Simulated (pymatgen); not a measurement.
# X-ray and neutron powder patterns of MgAl₂H₈

MgAl₂H₈ (space group P3̄m1, No. 164), with a = 5.233 Å and c = 6.043 Å (computed by DFT). The two patterns below are simulations from the same structure, for Cu Kα radiation (1.5418 Å) and neutrons of 1.225 Å (without magnetic scattering). The axis Q = 4π sin θ/λ doesn’t depend on the wavelength, so lines of the same planes stand at the same place.

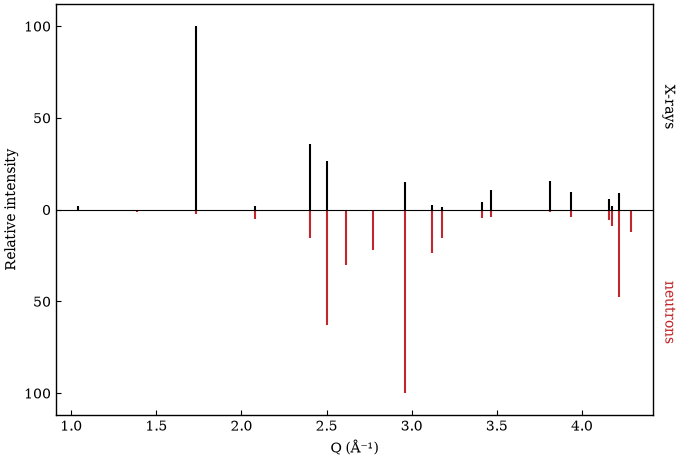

In the range that both cover, (101) (d = 3.625 Å) is the strongest line with X-rays and (021) (d = 2.122 Å) with neutrons. (021) goes from 15 % with X-rays to 100 % with neutrons. (101) goes from 100 % with X-rays to 2 % with neutrons. X-rays scatter from electrons, so Al with 13 of them outweighs H with 1, and the atoms' scattering falls off towards high Q. Neutrons scatter from nuclei, without such a fall-off, and with scattering lengths that have nothing to do with the number of electrons: 3.4 fm for Al, 5.4 fm for Mg and −3.7 fm for H. The negative sign of H means a phase opposite to that of the other nuclei. The X-ray pattern was computed with B factors of 0.8 to 1.5 Å², the neutron pattern with the atoms at rest. Both patterns are scaled to their strongest line in the range shown; lines under about 1 % are missing. The structure is taken as given: this run doesn't tell whether it is the form that the compound takes at room conditions.

Run times and hardware (pymatgen, MgAl2H8), all on 1 thread of Arm Neoverse V2, shared host:

| run | wall time |
| --- | --- |
| X-ray powder pattern | 1.2 s |
| neutron powder pattern | 1.3 s |
